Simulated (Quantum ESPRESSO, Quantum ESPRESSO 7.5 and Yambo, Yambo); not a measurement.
## Excitons of CsH (Fm-3m): kernels and approximations

Wanted: excitons and ε₂ of CsH (Fm-3m), with cost.

Main program and level: Quantum ESPRESSO 7.5 and Yambo 5.3.0; PBEsol and many-body steps on it, plane waves.

The database entry behind the starting cell differs from later determinations by our own check (0.1 to 0.3 % short, probably kX units), so it need not match the best structure at ambient conditions.

### Step 1. The structure

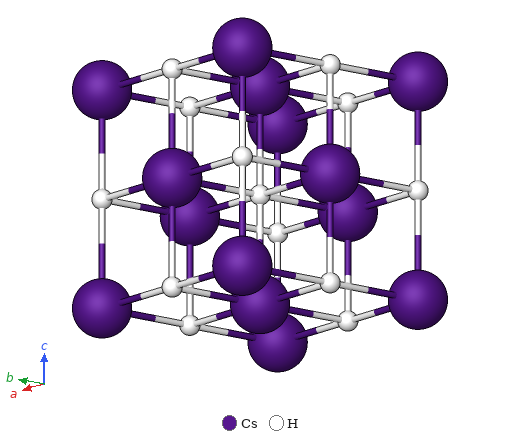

The cell as given, from a free direction (caesium purple, hydrogen white). This picture shows the conventional cell, with its axes. Some periodic images of atoms are drawn too.

The cell and positions come from the Crystallography Open Database and are kept as given unless a step says otherwise. Spin-orbit coupling is left out unless a step names it.

### Step 2. Empty states on the mesh, 4×4×4 mesh, 152 bands

This step: Quantum ESPRESSO 7.5; DFT, PBEsol, plane waves, norm-conserving pseudopotentials.

The sums over transitions need many empty states on a uniform mesh; this step solves for them.

pw.in reads:

```
&control
  calculation = 'nscf'
  prefix = 'x'
  outdir = 'o'
  pseudo_dir = 'pseudo'
/
&system
  ibrav = 0
  nat = 2
  ntyp = 2
  ecutwfc = 64.0
  nbnd = 152
  force_symmorphic = .true.
/
&electrons
  conv_thr = 1e-9
  electron_maxstep = 80
  diago_full_acc = .true.
  diago_thr_init = 5e-6
/
ATOMIC_SPECIES
  Cs 132.91 Cs.upf
  H 1.008 H.upf
CELL_PARAMETERS angstrom
  -0.0000000000 3.1880000000 3.1880000000
  3.1880000000 -0.0000000000 3.1880000000
  3.1880000000 3.1880000000 -0.0000000000
ATOMIC_POSITIONS crystal
  Cs 0.0000000000 0.0000000000 0.0000000000
  H 0.5000000000 0.5000000000 0.5000000000
K_POINTS automatic
  4 4 4 0 0 0
```

Command:

```bash
$ OMP_NUM_THREADS=1 mpirun -n 4 pw.x -nk 4 -in pw.in > pw.out
```

The log of the run:

```text
Program PWSCF v.7.5 starts

     This program is part of the open-source Quantum ESPRESSO suite
     for quantum simulation of materials; please cite
         "P. Giannozzi et al., J. Phys.:Condens. Matter 21 395502 (2009);
         "P. Giannozzi et al., J. Phys.:Condens. Matter 29 465901 (2017);
         "P. Giannozzi et al., J. Chem. Phys. 152 154105 (2020);
     in publications or presentations arising from this work. More details at

     Atomic positions and unit cell read from directory:
     o/x.save/

     Message from routine setup:
[...]
k =-0.3536-0.3536 0.3536 (  3798 PWs)   bands (ev):

[...]
[... 7 further rows ...]
    88.0450  88.6874  89.8058  90.0384  90.0384  90.2229  90.4794  90.4794
    90.7419  92.4128  92.4128  93.8900  94.3084  94.3084  94.4142  94.4142

          k = 0.3536 0.0000 0.0000 (  3767 PWs)   bands (ev):

     [... further k-points ...]

     highest occupied, lowest unoccupied level (ev):     3.2614    5.4106

     XML data file, pseudopotentials, collected wavefunctions

=------------------------------------------------------------------------------=
   JOB DONE.
=------------------------------------------------------------------------------=
```

The job ended after 12 s (4 MPI ranks of Arm Neoverse V2, shared host; peak memory 0.4 GiB).

This step gave:

```yaml
gap: 2.149 eV
k_of_the_valence_top: 0, 0, -0.5
k_of_the_conduction_bottom: 0, 0, -0.5
least_direct_gap: 2.149 eV
k_points_computed: 8
lowest_point_of_the_top_converged_band_above_the_valence_top: 90.4498 eV
```

On this mesh the gap is 2.149 eV.

The density comes from a self-consistent run that is not shown.

### Step 3. Conversion and set-up

This step: Yambo 5.3.0; conversion and set-up on PBEsol, plane waves, norm-conserving pseudopotentials.

The states are converted to the many-body program's format and the q mesh is built.

Command:

```bash
$ (cd o/x.save; p2y > p2y.log; mv SAVE ../..); yambo > setup.log
```

The log of the run:

```text
 Yambo, version 5.3.0

 [02] CORE Variables Setup
 =========================

  [02.01] Unit cells
  ==================

  Cell kind             :  FCC
  Atoms in the cell     :  Cs  H
  number of Cs atoms    :  1
  number of H  atoms    :  1

  List of atomic masses
  Mass of Cs    :  132.9100
  Mass of H     :  1.008000

  List of atomic coordinates    : [cc]
  Cs1       :  0.000000  0.000000  0.000000  order 1
  H1       :  6.024447  6.024447  6.024447  order 2

  Alat factors          :  6.024447  6.024447  6.024447 [a.u.]
  Direct lattice volume :  437.3021 [a.u.]
[...]
==========================================

 IBZ Q-points                                      :   8
 BZ  Q-points                                      :   64

 K/Q-points units:
 rlu = crystal or reduced units; cc = cartesian coordinates; iku = interal k-units

 Q [1]          [rlu]:  0.000000  0.000000  0.000000
 Q [2]          [rlu]: -0.48926E-17 -0.48926E-17  0.25000
 Q [3]          [rlu]:  0.97851E-17  0.97851E-17 -0.50000
[...]
Q [7]          [rlu]: -0.13221E-16 -0.50000     -0.50000
 Q [8]          [rlu]:  0.250000 -0.500000 -0.250000

  [03.01] X indexes
  =================

   [03.01.01] Sigma indexes
   ========================

 [06] Game Over & Game summary
```

### Step 4. Screening and self-energy, 4×4×4 mesh, 152 bands, screening to 163.3 eV

Now the one-shot GW correction: screening in the RPA, then the self-energy of the levels asked for.

This step: G0W0 on PBEsol, plane waves, norm-conserving pseudopotentials.

gw1.in reads:

```
HF_and_locXC
gw0
dyson
ppa
em1d
rim_cut
RandQpts= 1000000
RandGvec= 1 RL
EXXRLvcs= 64 Ry
VXCRLvcs= 256 Ry
Chimod= "HARTREE"
% BndsRnXp
 1 | 152 |
%
NGsBlkXp= 12 Ry
% LongDrXp
 1 | 1 | 1 |
%
% GbndRnge
 1 | 152 |
%
DysSolver= "n"
ExtendOut
PPAPntXp= 27.21138 eV
% QPkrange
 1 | 8 | 2 | 10 |
%
```

Command:

```bash
$ OMP_NUM_THREADS=1 mpirun -n 4 yambo -F gw1.in -J gw1 -C gw1 > gw1.log
```

The log of the run:

```text
 Yambo, version 5.3.0

 [02] CORE Variables Setup
 =========================

  [... cell, symmetries and grids as in the set-up ...]

  [02.05] Energies & Occupations
  ==============================

  [X] === General ===
  [X] Electronic Temperature                        :  0.000000  0.000000 [eV K]
  [X] Bosonic    Temperature                        :  0.000000  0.000000 [eV K]
  [X] Finite Temperature mode                       : no
  [X] El. density                                   :  0.15432E+24 [cm-3]
[...]
Sx RL components                                 :   3839

   QP @ state[ 1 ] K range                          :   1   8
   QP @ state[ 1 ] b range                          :   2  10
   GF energies kind                                 : Perdew, Burke & Ernzerhof SOL(X)+Perdew, Burke & Ernzerhof SOL(C)
   GF WF`s kind                                     : Perdew, Burke & Ernzerhof SOL(X)+Perdew, Burke & Ernzerhof SOL(C)
   Xs energies kind                                 : Perdew, Burke & Ernzerhof SOL(X)+Perdew, Burke & Ernzerhof SOL(C)
   Xs WF`s kind                                     : Perdew, Burke & Ernzerhof SOL(X)+Perdew, Burke & Ernzerhof SOL(C)

 [11] Game Over & Game summary
```

Numbers from this step:

```
G0W0 gap on the mesh                         : 4.309 eV
starting gap on the mesh                     : 2.149 eV
k of the valence top                         : 0, 0, -0.5
k of the conduction bottom                   : 0, 0, -0.5
least direct G0W0 gap on the computed points : 4.309 eV
```

The gap on the mesh goes from 2.15 eV to 4.31 eV, a correction of +2.16 eV.

The gap opens by 2.160 eV; the next steps shift the empty bands rigidly by 2.160 eV.

### Step 5. Excitons

Optical absorption needs the electron-hole interaction, solved here in a basis of vertical transitions on the mesh.

This step: Bethe-Salpeter equation on PBEsol with a scissors shift, plane waves, norm-conserving pseudopotentials.

bse3.in reads:

```
optics
bss
bse
em1s
dipoles
rim_cut
RandQpts= 1000000
RandGvec= 1 RL
Chimod= "HARTREE"
BSKmod= "SEX"
BSEmod= "resonant"
BSSmod= "d"
BSENGexx= 30 Ry
BSENGBlk= 6 Ry
% BSEQptR
 1 | 1 |
%
% BSEBands
 2 | 11 |
%
% BEnRange
 0 | 9 | eV
%
% BDmRange
 0.1 | 0.1 | eV
%
BEnSteps= 181
% BLongDir
 1 | 0 | 0 |
%
% BndsRnXs
 1 | 73 |
%
NGsBlkXs= 6 Ry
% LongDrXs
 1 | 1 | 1 |
%
% KfnQP_E
 2.16 | 1.0 | 1.0 |
%
WRbsWF
```

Command:

```bash
$ OMP_NUM_THREADS=1 mpirun -n 4 yambo -F bse3.in -J bse3 -C bse3 > bse3.log
```

The log of the run:

```text
 Yambo, version 5.3.0

 [02] CORE Variables Setup
 =========================

  [... cell, symmetries and grids as in the set-up ...]

  [02.05] Energies & Occupations
  ==============================

  [X] === General ===
  [X] Electronic Temperature                        :  0.000000  0.000000 [eV K]
  [X] Bosonic    Temperature                        :  0.000000  0.000000 [eV K]
  [X] Finite Temperature mode                       : no
  [X] El. density                                   :  0.15432E+24 [cm-3]
  [X] Fermi Level                                   :  3.261446 [eV]

  [X] === Gaps and Widths ===
  [X] Conduction Band Min                           :  2.149182 [eV]
  [X] Valence Band Max                              :  0.000000 [eV]
  [X] Filled Bands                                  :   5
  [X] Empty Bands                                   :    6  152
  [X] Direct Gap                                    :  2.149182 [eV]
  [X] Direct Gap localized at k                     :  3
  [X] Indirect Gap                                  :  2.149182 [eV]
  [X] Indirect Gap between kpts                     :  3  3
  [X] Last valence band width                       :  1.775611 [eV]
  [X] 1st conduction band width                     :  2.995424 [eV]

 [03] Transferred momenta grid and indexing
 ==========================================

 [BZ sampling] Q-grid is User defined and/or read from the database

 IBZ Q-points                                      :   8
 BZ  Q-points                                      :   64

 K/Q-points units:
 rlu = crystal or reduced units; cc = cartesian coordinates; iku = interal k-units

 Q [1]          [rlu]:  0.000000  0.000000  0.000000
 Q [2]          [rlu]: -0.48926E-17 -0.48926E-17  0.25000
 Q [3]          [rlu]:  0.97851E-17  0.97851E-17 -0.50000
 Q [4]          [rlu]:  0.66107E-17  0.25000      0.25000
 Q [5]          [rlu]:  0.78423E-17  0.25000      0.50000
 Q [6]          [rlu]:  0.97851E-17  0.25000     -0.25000
 Q [7]          [rlu]: -0.13221E-16 -0.50000     -0.50000
 Q [8]          [rlu]:  0.250000 -0.500000 -0.250000

  [03.01] X + BSE indexes
  =======================

   [03.01.01] Sigma indexes
   ========================

 [04] Coloumb potential Random Integration (RIM)
 ===============================================

  [04.01] RIM initialization
  ==========================

  * Diagonal components only detected *

  8 x (sBL volume)        :  0.070904 [a.u.]
  sBZ random points       :  1000000
  Points outside the sBZ  :   7968281
  RL volume               :  0.567229 [a.u.]
  Integrated volume       :  0.569486 [a.u.]

  [04.02] RIM integrals
  =====================

  Gamma point sphere radius             :  0.075077 [a.u.]
  Points outside the sphere             :   800476
  [Int_sBZ(q=0) 1/q^2]*(Vol_sBZ)^(-1/3) =:  7.776341
                                 should be <:  7.795600

  Summary of Coulomb integrals for non-metallic bands |Q|[au] RIM/Bare

  Q [1] 0.100000E-4 0.997530 * Q [2] 0.225805 1.070250
  Q [4] 0.260737 1.068048 * Q [6] 0.368738 1.029370
  Q [5] 0.432383 1.023545 * Q [3] 0.451610 1.020007
  Q [7] 0.521474 1.016898 * Q [8] 0.583026 1.014037

 [WARNING] [Xs] User bands 1-73 break level degeneracy

 [05] External/Internal QP corrections
 =====================================

 [QP_apply] Action to be applied: USER defined scissor

  [05.01]  QP corrections report
  ==============================

  [K+QP] === General ===
  [K+QP] Electronic Temperature                     :  0.000000  0.000000 [eV K]
  [K+QP] Bosonic    Temperature                     :  0.000000  0.000000 [eV K]
  [K+QP] Finite Temperature mode                    : no
  [K+QP] El. density                                :  0.15432E+24 [cm-3]
  [K+QP] Fermi Level                                :  0.000000 [eV]

  [K+QP] === Gaps and Widths ===
  [K+QP] Conduction Band Min                        :  4.309182 [eV]
  [K+QP] Valence Band Max                           :  0.000000 [eV]
  [K+QP] Filled Bands                               :   5
  [K+QP] Empty Bands                                :    6  152
  [K+QP] Direct Gap                                 :  4.309182 [eV]
  [K+QP] Direct Gap localized at k                  :  3
  [K+QP] Indirect Gap                               :  4.309182 [eV]
  [K+QP] Indirect Gap between kpts                  :  3  3
  [K+QP] Last valence band width                    :  1.775611 [eV]
  [K+QP] 1st conduction band width                  :  2.995424 [eV]

  [coarse-grid] Minimum Bare Gap        [ev]:  2.149182
  [coarse-grid] Minimum Gap Correction  [ev]:  2.160000

  Eqp @ K [1]
  -21.45331  -7.88570  -7.88570  -7.88570  -1.77561   7.30461   7.30461   7.30461
    7.97364   9.07804   9.07804  10.40602  11.31496  11.31496  11.31496  16.69428
  Eqp @ K [2]
  -21.41468  -8.34214  -7.93327  -7.93327  -0.94896   5.67698   7.32457   7.32457
    7.92946   8.79966   8.79966  12.39898  13.59647  13.59647  13.80585  15.22576
  Eqp @ K [3]
  -21.37539  -8.73240  -7.97962  -7.97962   0.00000   4.30918   6.84290   6.84290
    9.21546  10.46655  10.46655  11.80871  12.54992  12.54992  14.97201  16.00645
  Eqp @ K [4]
[...]
Eqp @ K [5]
[...]
8.77958  10.62766  10.82184  11.44837  12.57911  14.29585  14.85367  15.12309
  [... 2 further k-points ...]
  Eqp @ K [8]
  -21.35025  -8.39298  -8.39298  -8.20460  -0.73528   6.24501   6.24501   7.24078
   10.46663  10.85902  10.85902  11.03533  11.55155  14.89248  14.89248  15.60656

 [06] Dipoles
 ============

  [06.01] Setup: observables and procedures
  =========================================

  [WARNING] [r,Vnl^pseudo] included in position and velocity dipoles.

  [WARNING] In case H contains other non local terms, these are neglected

 [07] Static Dielectric Matrix
 =============================

 [WR./bse3//ndb.em1s]------------------------------------------------------------
  Brillouin Zone Q/K grids (IBZ/BZ)                :    8   64    8   64
  RL vectors                                       :   4645 [WF]
  Coulomb cutoff potential                         : none
  Electronic Temperature                           :  0.000000 [K]
  Bosonic    Temperature                           :  0.000000 [K]
  Static diel. fun.  energies                      : Perdew, Burke & Ernzerhof SOL(X)+Perdew, Burke & Ernzerhof SOL(C)
  wavefunctions                                    : Perdew, Burke & Ernzerhof SOL(X)+Perdew, Burke & Ernzerhof SOL(C)
  Global Gauge                                     : length
  X matrix size                                    :  137
  X band range                                     :    1   73
  X e/h energy range                               : -1.000000 -1.000000 [eV]
  X Time ordering                                  : T
  X Hxc Kernel                                     : HARTREE
  X Drude frequency                                :  0.000000  0.000000
  X poles                                          :  100.0000 [o/o]
  RL vectors in the sum                            :   4645
  [r,Vnl] included                                 : yes
  Field direction                                  :  0.577350E-5  0.577350E-5  0.577350E-5
  BZ energy Double Grid                            : no
  BZ energy DbGd points                            : 0
  BZ Q point size factor                           : -1.000000
  X Optical Averaged directions                    : none

 [08] Bethe Salpeter Equation driver
 ===================================

  [08.01] Bethe Salpeter Equation @q1
  ===================================

   [08.01.01] Transition pre-analysis @q1
   ======================================

   [08.01.02] Transition Groups build-up @q1
   =========================================

   [BSK] Transition groups (total):  16
   [BSK] Size (resonant):  1536
   [BSK]         (total):  1536
   [BSK] N. of matrices :  1

   [08.01.03] Loading Dipoles @q1
   ==============================

   [08.01.04] Independent Particles properties @q1
   ===============================================

   ==========================================================

   [BSE] Exchange components :  1291
   [BSE] Correlation components :   137   459

    [08.01.05.01] Screened interaction header I/O
    =============================================

    [08.01.05.02] Main kernel loop
    ==============================

    [08.01.05.03] Wave-Function Phases
    ==================================

    [BSE] WF phases found       :  52.91667 [o/o]

   [08.01.06] BSE solver(s) @q1
   ============================

   [08.01.07] Diago Solver @q1
   ===========================

 [11] Game Over & Game summary
```

This step gave:

```yaml
transitions_in_the_window: 1536
direct_gap_of_the_transition_levels: 4.309 eV
lowest_state: 3.526 eV
first_strong_exciton_over_a_fiftieth_of_the_strongest_listed: 3.526 eV
binding_of_the_lowest_state_below_the_direct_gap: 0.7835 eV
coulomb_term_of_one_mesh_cell: 0.8369 eV
```

The binding is 0.94 times the screened Coulomb term of one mesh cell (0.84 eV), so it is not shown settled.

The lowest state lies at 3.526 eV, 0.783 eV under the direct gap.

Lines within 3 meV are set at the lowest of them, and the highest group, which the list may cut short, is left out; lines within 3 meV are set at the lowest of them, and the highest group, which the list may cut short, is left out. Exciton lines, with heights relative to the strongest:

| position (eV) | lines merged | strength, relative |
| --- | --- | --- |
| 3.526 | 3 | 71 |
| 3.581 | 1 | 0.0 |
| 4.731 | 3 | 100 |
| 4.875 | 3 | 0.0 |
| 5.010 | 2 | 0.0 |
| 5.015 | 3 | 0.0 |
| 5.018 | 1 | 0.0 |
| 5.104 | 1 | 0.0 |
| 5.108 | 3 | 0.0 |

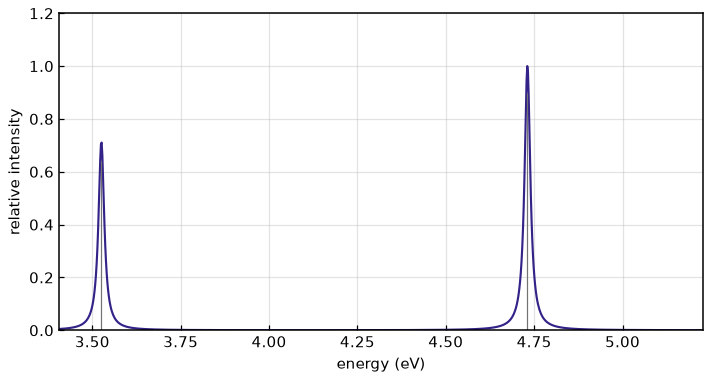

The exciton spectrum, broadened with Lorentzians of width 0.020 eV; bars mark the lines.

The ε₂ has structure finer than the step of the table below, so its rows give means over 0.5 eV, whole bins alone (the curve runs from 0 to 9 eV). Peaks (eV: height): BSE 3.55: 7.23, 4.75: 10.4, 6.05: 6.75, 7.00: 5.86, 8.65: 2.04; no electron-hole interaction 4.30: 3.60, 5.75: 6.12, 6.85: 3.13, 7.20: 3.78, 7.95: 6.90, 8.50: 3.30.

Field along x; broadening 0.1 eV; transition window only. Limits: finite bands, cutoff and mesh; no spin-orbit coupling; exciton not shown settled in the k mesh. ε₂ against photon energy; means over each step:

```
photon energy (eV)     BSE  no electron-hole interaction
               0.5  0.0223                        0.0120
               1.0  0.0289                        0.0142
               1.5  0.0398                        0.0174
               2.0  0.0607                        0.0221
               2.5   0.113                        0.0298
               3.0   0.390                        0.0452
               3.5    3.68                        0.0908
               4.0   0.689                         0.669
               4.5    3.42                          1.41
               5.0    2.82                         0.256
               5.5   0.831                          1.76
               6.0    3.65                          2.61
               6.5    2.55                         0.794
               7.0    3.26                          2.76
               7.5   0.624                          2.30
               8.0   0.716                          3.83
               8.5    1.06                          2.09
```

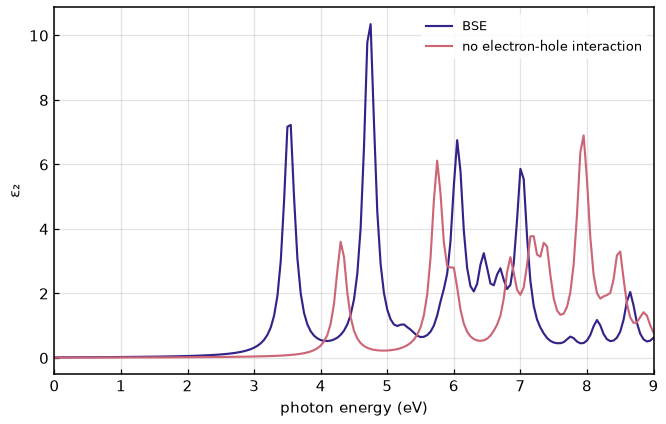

ε₂ against photon energy.

(Part 1 of 3 ends here.)

[Paths, hosts, dates, memory and timing lines, banners, echoed tables and standing remarks are left out of the program output.]

[Logs are printed without paths, hosts, clocks, repeated set-up lines and the standing remarks that a program may print on its own settings, such as how far it seeks lower states.]

[Runs of the session that timed out or met a known fault of the program may be left out.]

[Hosts, paths, dates, database ids (printed as entryN), source tags and the programs' standing remarks are cut or masked in the printed files.]
